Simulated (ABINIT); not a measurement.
# Excitons of Li2O (Fm-3m) on ever denser meshes, part 2 of 3

Aim: follow the lowest exciton of Li2O (Fm-3m) as the mesh is refined.

ABINIT 10.8.3; LDA and many-body steps on it, plane waves. Known limits of the many-body steps: not at the basis limit; bindings not settled in the k mesh.

So far. Step 5 (Dielectric constant by perturbation theory): The field response gives a mean ε∞ of 2.91, which the model screening below takes as its input. Step 6 (Excitons): The lowest state lies at 6.769 eV, 1.063 eV under the direct gap.

**7. Model screening**

Level of this step: Bethe-Salpeter equation on LDA with a scissors shift, plane waves, norm-conserving pseudopotentials (ABINIT).

run.abi

```
acell 3*1.0 Angstrom
rprim 
  -0.000000000000 2.305000000000 2.305000000000
  2.305000000000 0.000000000000 2.305000000000
  2.305000000000 2.305000000000 -0.000000000000
ntypat 2
znucl 3 8
natom 3
typat 1 1 2
xred 
  0.250000000000 0.250000000000 0.250000000000
  0.750000000000 0.750000000000 0.750000000000
  0.000000000000 0.000000000000 0.000000000000
pp_dirpath "pseudos"
pseudos "Li.upf, O.upf"
ecut 36
ngkpt 6 6 6
nshiftk 1
shiftk 0 0 0
kptopt 1
chksymbreak 0
istwfk *1
occopt 1
irdwfk 1
optdriver 99
bs_calctype 1
mbpt_sciss 2.525 eV
bs_loband 4
nband 7
bs_exchange_term 1
bs_coulomb_term 21
bs_coupling 0
bs_algorithm 1
bs_freq_mesh 0 11 0.1 eV
zcut 0.1 eV
ecuteps 3
ecutwfn 18
inclvkb 2
mdf_epsinf 2.91
irdden 1
indata_prefix "in"
outdata_prefix "out"
tmpdata_prefix "tmp"
```

Started as:

```bash
> OMP_NUM_THREADS=1 mpirun -n 4 abinit run.abi > log
```

Numbers of over 12 decimals in the logs are rounded to 6 here.

Output:

```text
.Version 10.8.3 of ABINIT. v10.8.2 released Aug 2026.

 Symmetries : space group Fm -3 m (#225); Bravais cF (face-center cubic)
[... echo of the input left out ...]
== DATASET  1 ==================================================================
-   mpi_nproc: 4, omp_nthreads: 1 (-1 if OMP is not activated)

--- !DatasetInfo
iteration_state: {dtset: 1, }
dimensions: {natom: 3, nkpt: 16, mband: 7, nsppol: 1, nspinor: 1, nspden: 1, mpw: 620, }
cutoff_energies: {ecut:  18.0, pawecutdg:  -1.0, }
electrons: {nelect:   1.20000000E+01, charge:   0.00000000E+00, occopt:   1.00000000E+00, tsmear:   1.00000000E-02, }

 Exciton: Calculation of dielectric properties by solving the Bethe-Salpeter equation
 in frequency domain and reciprocal space on a transitions basis set.
 Based on a program developed by L. Reining, V. Olevano, F. Sottile,
 S. Albrecht, and G. Onida. Incorporated in ABINIT by M. Giantomassi.

.Using double precision arithmetic ; gwpc =  8

[... cell and pseudopotentials left out ...]
--------------------------------------------------------------------------------

 ==== K-mesh for the wavefunctions ====
 Number of points in the irreducible wedge :    16
[... list of points left out ...]
 Together with 48 symmetry operations and time-reversal symmetry
 yields   216 points in the full Brillouin Zone.

 ==== Q-mesh for the screening function ====
 Number of points in the irreducible wedge :    16
[... list of points left out ...]
 Together with 48 symmetry operations and time-reversal symmetry
 yields   216 points in the full Brillouin Zone.

 vcoul_init : cutoff-mode = AUXILIARY_FUNCTION
 q-points for optical limit:   1
     1)      0.000010    0.000020    0.000030
 setmesh: FFT mesh size selected  =    18x   18x   18
[...]
average of density, n =  0.072508
 r_s =    1.4877
 omega_plasma =   25.9745 [eV]

. Writing resonant excitonic Hamiltonian on file out_BSR; file size=   0.00 [Gb].
 Direct diagonalization of the resonant excitonic Hamiltonian, Matrix size= 648
. Using LAPACK sequential version.
 Excitonic eigenvalues in eV up to n=   32
   6.85702   6.85827   6.85883   7.41858   7.42159   7.42257   7.67875   7.68002
   7.68267   7.69824   7.69947   7.80945   7.80988   7.81245   7.88039   7.88040
   7.88041   7.88268   7.88270   7.90157   7.91015   7.91125   7.92122   7.98220
   7.98505   8.05383   8.05433   8.05607   8.06408   8.06606   8.07096   8.07201

 First excitonic eigenvalue=    6.86 [eV]
 Last  excitonic eigenvalue=   13.83 [eV]

 GW  direct gap       7.83  0.00 [eV]
 EXC direct gap       6.86  0.00 [eV]
 EXC binding energy   0.97  0.00 [eV]

 Excitonic eigenvalues up to the GW energy gap [eV]
  1 (  6.86  0.00)
  2 (  6.86  0.00)
  3 (  6.86  0.00)
[...]
13 (  7.81  0.00)
 14 (  7.81  0.00)

 Macroscopic dielectric function:
 omega [eV] <KS_RPA_nlf>  <GW_RPA_nlf>  <BSE>
   0.0000   2.0554   0.0000   1.7861   0.0000   1.9483   0.0000
   0.1000   2.0556   0.0004   1.7862   0.0002   1.9484   0.0003
   0.2000   2.0562   0.0008   1.7865   0.0003   1.9488   0.0006
[...]
0.8000   2.0683   0.0033   1.7913   0.0013   1.9577   0.0024
   0.9000   2.0718   0.0037   1.7927   0.0015   1.9602   0.0027

 Writing KS-RPA macroscopic dielectric function without local fields to file: out_RPA_NLF_MDF
 Writing GW-RPA macroscopic dielectric function without local fields to file: out_GW_NLF_MDF
 Writing EXC Macroscopic dielectric function to file: out_EXC_MDF

== END DATASET(S) ==============================================================
================================================================================

 -outvars: echo values of variables after computation  --------
           etotal      0.0000000000E+00
            nband           7
             nkpt          16
          spgroup         225
 [... the other variables as echoed above ...]

 Calculation completed.
```

It took 8.8 s on 4 MPI ranks of Arm Neoverse V1, shared host; peak memory 0.27 GiB; 35 s of CPU time.

This step gave:

```yaml
direct_gap_of_the_transition_levels: 7.832 eV
transitions_in_the_window: 648
first_strong_exciton_over_a_fiftieth_of_the_strongest_listed: 6.857 eV
lowest_state: 6.857 eV
binding_of_the_lowest_state_below_the_direct_gap: 0.9750 eV
coulomb_term_of_one_mesh_cell: 0.8052 eV
```

The binding is 1.2 times the screened Coulomb term of one mesh cell (0.81 eV), so it is not shown settled.

The lowest state lies at 6.857 eV, 0.975 eV under the direct gap.

**8. Empty states on the mesh, 8×8×8 mesh, 18 bands**

This step: DFT, LDA, plane waves, norm-conserving pseudopotentials.

Changes to run.abi since step 7:

```diff
@@ -16,3 +16,3 @@
 ecut 36
-ngkpt 6 6 6
+ngkpt 8 8 8
 nshiftk 1
@@ -21,21 +21,10 @@
 chksymbreak 0
+iscf -2
+irdden 1
 istwfk *1
-occopt 1
-irdwfk 1
-optdriver 99
-bs_calctype 1
-mbpt_sciss 2.525 eV
-bs_loband 4
-nband 7
-bs_exchange_term 1
-bs_coulomb_term 21
-bs_coupling 0
-bs_algorithm 1
-bs_freq_mesh 0 11 0.1 eV
-zcut 0.1 eV
-ecuteps 3
-ecutwfn 18
-inclvkb 2
-mdf_epsinf 2.91
-irdden 1
+nband 18
+nbdbuf 4
+tolwfr 1e-09
+nstep 60
+prtvol 0
 indata_prefix "in"
```

Output:

```text
.Version 10.8.3 of ABINIT. v10.8.2 released Aug 2026.

 Symmetries : space group Fm -3 m (#225); Bravais cF (face-center cubic)
[... echo of the input left out ...]
== DATASET  1 ==================================================================
-   mpi_nproc: 4, omp_nthreads: 1 (-1 if OMP is not activated)

--- !DatasetInfo
iteration_state: {dtset: 1, }
dimensions: {natom: 3, nkpt: 29, mband: 18, nsppol: 1, nspinor: 1, nspden: 1, mpw: 1727, }
cutoff_energies: {ecut:  36.0, pawecutdg:  -1.0, }
[...]
-1.51679   -1.50300   -0.53255    0.02115    0.02115    0.02115    0.21616    0.44960
   0.44960    0.44960    0.71287    0.71287    0.71287    0.80282    0.80282    1.03605
   1.03605    1.03703
 prteigrs : prtvol=0 or 1, do not print more k-points.

== END DATASET(S) ==============================================================
================================================================================

 -outvars: echo values of variables after computation  --------
            nband          18
             nkpt          29
          spgroup         225
 [... the other variables as echoed above ...]

 Calculation completed.
```

The job ended after 4.7 s (4 MPI ranks; peak memory 0.24 GiB).

This step gave:

```
gap                                                           : 4.840 eV
k of the valence top                                          : 0, 0, 0
k of the conduction bottom                                    : 0.5, 0.5, 0
least direct gap                                              : 5.306 eV
k points computed                                             : 29
lowest point of the top converged band, above the valence top : 21.27 eV
```

On this mesh the gap is 4.840 eV.

**9. k mesh (8×8×8)**

This step: Bethe-Salpeter equation on LDA with a scissors shift, plane waves, norm-conserving pseudopotentials.

Changes to run.abi since step 8:

```diff
@@ -21,10 +21,21 @@
 chksymbreak 0
-iscf -2
+istwfk *1
+occopt 1
+irdwfk 1
+optdriver 99
+bs_calctype 1
+mbpt_sciss 2.525 eV
+bs_loband 4
+nband 7
+bs_exchange_term 1
+bs_coulomb_term 21
+bs_coupling 0
+bs_algorithm 1
+bs_freq_mesh 0 11 0.1 eV
+zcut 0.1 eV
+ecuteps 3
+ecutwfn 18
+inclvkb 2
+mdf_epsinf 2.91
 irdden 1
-istwfk *1
-nband 18
-nbdbuf 4
-tolwfr 1e-09
-nstep 60
-prtvol 0
 indata_prefix "in"
```

Output:

```text
.Version 10.8.3 of ABINIT. v10.8.2 released Aug 2026.

 Symmetries : space group Fm -3 m (#225); Bravais cF (face-center cubic)
[... echo of the input left out ...]
== DATASET  1 ==================================================================
-   mpi_nproc: 4, omp_nthreads: 1 (-1 if OMP is not activated)

--- !DatasetInfo
iteration_state: {dtset: 1, }
dimensions: {natom: 3, nkpt: 29, mband: 7, nsppol: 1, nspinor: 1, nspden: 1, mpw: 620, }
cutoff_energies: {ecut:  18.0, pawecutdg:  -1.0, }
electrons: {nelect:   1.20000000E+01, charge:   0.00000000E+00, occopt:   1.00000000E+00, tsmear:   1.00000000E-02, }

 Exciton: Calculation of dielectric properties by solving the Bethe-Salpeter equation
 in frequency domain and reciprocal space on a transitions basis set.
 Based on a program developed by L. Reining, V. Olevano, F. Sottile,
 S. Albrecht, and G. Onida. Incorporated in ABINIT by M. Giantomassi.

.Using double precision arithmetic ; gwpc =  8

[... cell and pseudopotentials left out ...]
--------------------------------------------------------------------------------

 ==== K-mesh for the wavefunctions ====
 Number of points in the irreducible wedge :    29
[... list of points left out ...]
 Together with 48 symmetry operations and time-reversal symmetry
 yields   512 points in the full Brillouin Zone.

 ==== Q-mesh for the screening function ====
 Number of points in the irreducible wedge :    29
[... list of points left out ...]
 Together with 48 symmetry operations and time-reversal symmetry
 yields   512 points in the full Brillouin Zone.

 vcoul_init : cutoff-mode = AUXILIARY_FUNCTION
 q-points for optical limit:   1
     1)      0.000010    0.000020    0.000030
 setmesh: FFT mesh size selected  =    18x   18x   18
[...]
average of density, n =  0.072507
 r_s =    1.4877
 omega_plasma =   25.9745 [eV]

. Writing resonant excitonic Hamiltonian on file out_BSR; file size=   0.02 [Gb].
 Direct diagonalization of the resonant excitonic Hamiltonian, Matrix size= 1536
. Using LAPACK sequential version.
 Excitonic eigenvalues in eV up to n=   32
   6.95563   6.95764   6.95815   7.38792   7.38893   7.38930   7.58295   7.58421
   7.58507   7.59516   7.59546   7.68790   7.68797   7.68915   7.73837   7.73837
   7.73839   7.73968   7.73968   7.86493   7.86718   7.86754   7.88626   7.88632
   7.88795   7.91297   7.91503   7.91538   7.92198   7.92305   7.92341   7.98765

 First excitonic eigenvalue=    6.96 [eV]
 Last  excitonic eigenvalue=   13.93 [eV]

 GW  direct gap       7.83  0.00 [eV]
 EXC direct gap       6.96  0.00 [eV]
 EXC binding energy   0.88  0.00 [eV]

 Excitonic eigenvalues up to the GW energy gap [eV]
  1 (  6.96  0.00)
  2 (  6.96  0.00)
  3 (  6.96  0.00)
[...]
18 (  7.74  0.00)
 19 (  7.74  0.00)

 Macroscopic dielectric function:
 omega [eV] <KS_RPA_nlf>  <GW_RPA_nlf>  <BSE>
   0.0000   2.0564   0.0000   1.7871   0.0000   1.9427   0.0000
   0.1000   2.0566   0.0004   1.7872   0.0002   1.9428   0.0003
   0.2000   2.0572   0.0008   1.7874   0.0003   1.9432   0.0006
[...]
0.8000   2.0692   0.0033   1.7923   0.0013   1.9519   0.0023
   0.9000   2.0727   0.0037   1.7937   0.0015   1.9544   0.0026

 Writing KS-RPA macroscopic dielectric function without local fields to file: out_RPA_NLF_MDF
 Writing GW-RPA macroscopic dielectric function without local fields to file: out_GW_NLF_MDF
 Writing EXC Macroscopic dielectric function to file: out_EXC_MDF

== END DATASET(S) ==============================================================
================================================================================

 -outvars: echo values of variables after computation  --------
           etotal      0.0000000000E+00
            nband           7
             nkpt          29
          spgroup         225
 [... the other variables as echoed above ...]

 Calculation completed.
```

The job ended after 49 s (4 MPI ranks; peak memory 0.37 GiB).

Numbers from this step:

- direct gap of the transition levels: 7.832 eV
- transitions in the window: 1536
- first strong exciton (over a fiftieth of the strongest listed): 6.956 eV
- lowest state: 6.956 eV
- binding of the lowest state below the direct gap: 0.8763 eV
- Coulomb term of one mesh cell: 0.6039 eV

The binding is 1.5 times the screened Coulomb term of one mesh cell (0.60 eV), so it is not shown settled.

The lowest state lies at 6.956 eV, 0.876 eV under the direct gap.

The window of bands is narrower than in the first exciton run, so this row is not like for like with it.

**10. Empty states on the mesh, 10×10×10 mesh, 18 bands**

This step: DFT, LDA, plane waves, norm-conserving pseudopotentials.

Changes to run.abi since step 9:

```diff
@@ -16,3 +16,3 @@
 ecut 36
-ngkpt 8 8 8
+ngkpt 10 10 10
 nshiftk 1
@@ -21,21 +21,10 @@
 chksymbreak 0
+iscf -2
+irdden 1
 istwfk *1
-occopt 1
-irdwfk 1
-optdriver 99
-bs_calctype 1
-mbpt_sciss 2.525 eV
-bs_loband 4
-nband 7
-bs_exchange_term 1
-bs_coulomb_term 21
-bs_coupling 0
-bs_algorithm 1
-bs_freq_mesh 0 11 0.1 eV
-zcut 0.1 eV
-ecuteps 3
-ecutwfn 18
-inclvkb 2
-mdf_epsinf 2.91
-irdden 1
+nband 18
+nbdbuf 4
+tolwfr 1e-09
+nstep 60
+prtvol 0
 indata_prefix "in"
```

Output:

```text
.Version 10.8.3 of ABINIT. v10.8.2 released Aug 2026.

 Symmetries : space group Fm -3 m (#225); Bravais cF (face-center cubic)
[... echo of the input left out ...]
== DATASET  1 ==================================================================
-   mpi_nproc: 4, omp_nthreads: 1 (-1 if OMP is not activated)

--- !DatasetInfo
iteration_state: {dtset: 1, }
dimensions: {natom: 3, nkpt: 47, mband: 18, nsppol: 1, nspinor: 1, nspden: 1, mpw: 1724, }
cutoff_energies: {ecut:  36.0, pawecutdg:  -1.0, }
[...]
-1.51679   -1.50300   -0.53255    0.02115    0.02115    0.02115    0.21616    0.44960
   0.44960    0.44960    0.71287    0.71287    0.71287    0.80282    0.80282    1.03605
   1.03605    1.03703
 prteigrs : prtvol=0 or 1, do not print more k-points.

== END DATASET(S) ==============================================================
================================================================================

 -outvars: echo values of variables after computation  --------
            nband          18
             nkpt          47
          spgroup         225
 [... the other variables as echoed above ...]

 Calculation completed.
```

It took 6.3 s on 4 MPI ranks; peak memory 0.25 GiB; 25 s of CPU time.

Numbers from this step:

```yaml
gap: 4.840 eV
k_of_the_valence_top: 0, 0, 0
k_of_the_conduction_bottom: 0.5, 0.5, 0
least_direct_gap: 5.306 eV
k_points_computed: 47
lowest_point_of_the_top_converged_band_above_the_valence_top: 21.27 eV
```

On this mesh the gap is 4.840 eV.

**11. k mesh (10×10×10)**

This step: Bethe-Salpeter equation on LDA with a scissors shift, plane waves, norm-conserving pseudopotentials.

Changes to run.abi since step 10:

```diff
@@ -21,10 +21,21 @@
 chksymbreak 0
-iscf -2
+istwfk *1
+occopt 1
+irdwfk 1
+optdriver 99
+bs_calctype 1
+mbpt_sciss 2.525 eV
+bs_loband 4
+nband 7
+bs_exchange_term 1
+bs_coulomb_term 21
+bs_coupling 0
+bs_algorithm 1
+bs_freq_mesh 0 11 0.1 eV
+zcut 0.1 eV
+ecuteps 3
+ecutwfn 18
+inclvkb 2
+mdf_epsinf 2.91
 irdden 1
-istwfk *1
-nband 18
-nbdbuf 4
-tolwfr 1e-09
-nstep 60
-prtvol 0
 indata_prefix "in"
```

Output:

```text
.Version 10.8.3 of ABINIT. v10.8.2 released Aug 2026.

 Symmetries : space group Fm -3 m (#225); Bravais cF (face-center cubic)
[... echo of the input left out ...]
== DATASET  1 ==================================================================
-   mpi_nproc: 4, omp_nthreads: 1 (-1 if OMP is not activated)

--- !DatasetInfo
iteration_state: {dtset: 1, }
dimensions: {natom: 3, nkpt: 47, mband: 7, nsppol: 1, nspinor: 1, nspden: 1, mpw: 620, }
cutoff_energies: {ecut:  18.0, pawecutdg:  -1.0, }
[...]
Writing KS-RPA macroscopic dielectric function without local fields to file: out_RPA_NLF_MDF
 Writing GW-RPA macroscopic dielectric function without local fields to file: out_GW_NLF_MDF
 Writing EXC Macroscopic dielectric function to file: out_EXC_MDF

== END DATASET(S) ==============================================================
================================================================================

 -outvars: echo values of variables after computation  --------
           etotal      0.0000000000E+00
            nband           7
             nkpt          47
          spgroup         225
 [... the other variables as echoed above ...]

 Calculation completed.
```

It took 3.9 min on 4 MPI ranks; peak memory 0.56 GiB.

This step gave:

* direct gap of the transition levels: 7.832 eV
* transitions in the window: 3000
* first strong exciton (over a fiftieth of the strongest listed): 6.981 eV
* lowest state: 6.981 eV
* binding of the lowest state below the direct gap: 0.8510 eV
* Coulomb term of one mesh cell: 0.4831 eV

The binding is 1.8 times the screened Coulomb term of one mesh cell (0.48 eV), so it is not shown settled.

The lowest state lies at 6.981 eV, 0.851 eV under the direct gap.

The ε₂ has structure finer than the step of the table below, so its rows give means over 0.5 eV, whole bins alone (the curve runs from 0 to 10.9 eV). Peaks (eV: height): BSE 7.00: 9.03, 8.10: 4.79; no electron-hole interaction 9.60: 5.37, 10.10: 4.76, 10.80: 4.73; Kohn-Sham, no shift 6.90: 5.45, 7.50: 4.65, 8.30: 4.56.

Mean over the three Cartesian directions of q; broadening 0.1 eV; transition window only. Limits: finite bands, cutoff and mesh; exciton not shown settled in the k mesh. Table of ε₂ by photon energy; means over each step:

```csv
photon energy (eV),BSE,no electron-hole interaction,"Kohn-Sham, no shift"
0.5,0.00142,8.0e-4,0.00201
1.0,0.00293,0.00164,0.00416
1.5,0.00459,0.00254,0.00655
2.0,0.00652,0.00351,0.00942
2.5,0.00883,0.00464,0.0131
3.0,0.0118,0.00592,0.0180
3.5,0.0157,0.00748,0.0250
4.0,0.0212,0.00939,0.0363
4.5,0.0297,0.0119,0.0573
5.0,0.0439,0.0151,0.127
5.5,0.0720,0.0197,0.571
6.0,0.147,0.0264,1.19
6.5,0.618,0.0371,3.01
7.0,4.51,0.0572,4.80
7.5,1.87,0.120,4.18
8.0,3.83,0.534,3.86
8.5,2.83,1.15,3.70
9.0,2.37,2.91,2.00
9.5,2.67,4.80,0.436
10.0,2.45,4.20,0.207
10.5,1.92,3.82,0.0857
```

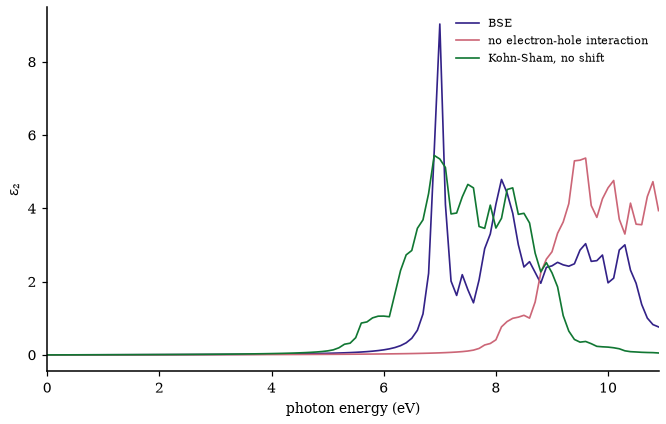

ε₂, plotted against photon energy.

The window of bands is narrower than in the first exciton run, so this row is not like for like with it.

**12. Empty states on the mesh, 12×12×12 mesh, 18 bands**

This step: DFT, LDA, plane waves, norm-conserving pseudopotentials.

Changes to run.abi since step 11:

```diff
@@ -16,3 +16,3 @@
 ecut 36
-ngkpt 10 10 10
+ngkpt 12 12 12
 nshiftk 1
@@ -21,21 +21,10 @@
 chksymbreak 0
+iscf -2
+irdden 1
 istwfk *1
-occopt 1
-irdwfk 1
-optdriver 99
-bs_calctype 1
-mbpt_sciss 2.525 eV
-bs_loband 4
-nband 7
-bs_exchange_term 1
-bs_coulomb_term 21
-bs_coupling 0
-bs_algorithm 1
-bs_freq_mesh 0 11 0.1 eV
-zcut 0.1 eV
-ecuteps 3
-ecutwfn 18
-inclvkb 2
-mdf_epsinf 2.91
-irdden 1
+nband 18
+nbdbuf 4
+tolwfr 1e-09
+nstep 60
+prtvol 0
 indata_prefix "in"
```

Output:

```text
.Version 10.8.3 of ABINIT. v10.8.2 released Aug 2026.

 Symmetries : space group Fm -3 m (#225); Bravais cF (face-center cubic)
[... echo of the input left out ...]
== DATASET  1 ==================================================================
-   mpi_nproc: 4, omp_nthreads: 1 (-1 if OMP is not activated)

--- !DatasetInfo
iteration_state: {dtset: 1, }
dimensions: {natom: 3, nkpt: 72, mband: 18, nsppol: 1, nspinor: 1, nspden: 1, mpw: 1731, }
cutoff_energies: {ecut:  36.0, pawecutdg:  -1.0, }
[...]
-1.51679   -1.50300   -0.53255    0.02115    0.02115    0.02115    0.21616    0.44960
   0.44960    0.44960    0.71287    0.71287    0.71287    0.80282    0.80282    1.03605
   1.03605    1.03703
 prteigrs : prtvol=0 or 1, do not print more k-points.

== END DATASET(S) ==============================================================
================================================================================

 -outvars: echo values of variables after computation  --------
            nband          18
             nkpt          72
          spgroup         225
 [... the other variables as echoed above ...]

 Calculation completed.
```

Run time: 8.5 s. Hardware: 4 MPI ranks; peak memory 0.27 GiB.

Numbers from this step:

* gap: 4.840 eV
* k of the valence top: 0, 0, 0
* k of the conduction bottom: 0.5, 0.5, 0
* least direct gap: 5.306 eV
* k points computed: 72
* lowest point of the top converged band, above the valence top: 21.27 eV

On this mesh the gap is 4.840 eV.

[end of part 2 of 3]

[Paths, hosts, dates, memory and timing lines, banners, echoed tables and standing remarks are left out of the program output.]

[Logs are printed without paths, hosts, clocks, repeated set-up lines and the standing remarks that a program may print on its own settings, such as how far it seeks lower states.]

[Runs of the session that timed out or met a known fault of the program may be left out.]

[Hosts, paths, dates, database ids (printed as entryN), source tags and the programs' standing remarks are cut or masked in the printed files.]

[G0W0 gaps are taken among the corrected bands and points alone; a level outside them can change the order at an edge.]

[Where the unnamed code stands beside ABINIT at settings called matched, ABINIT's density can come from a denser mesh and the files from another edition; pairs whose starting gaps differed by over 0.03 eV were left out, so agreement reads better than it is.]
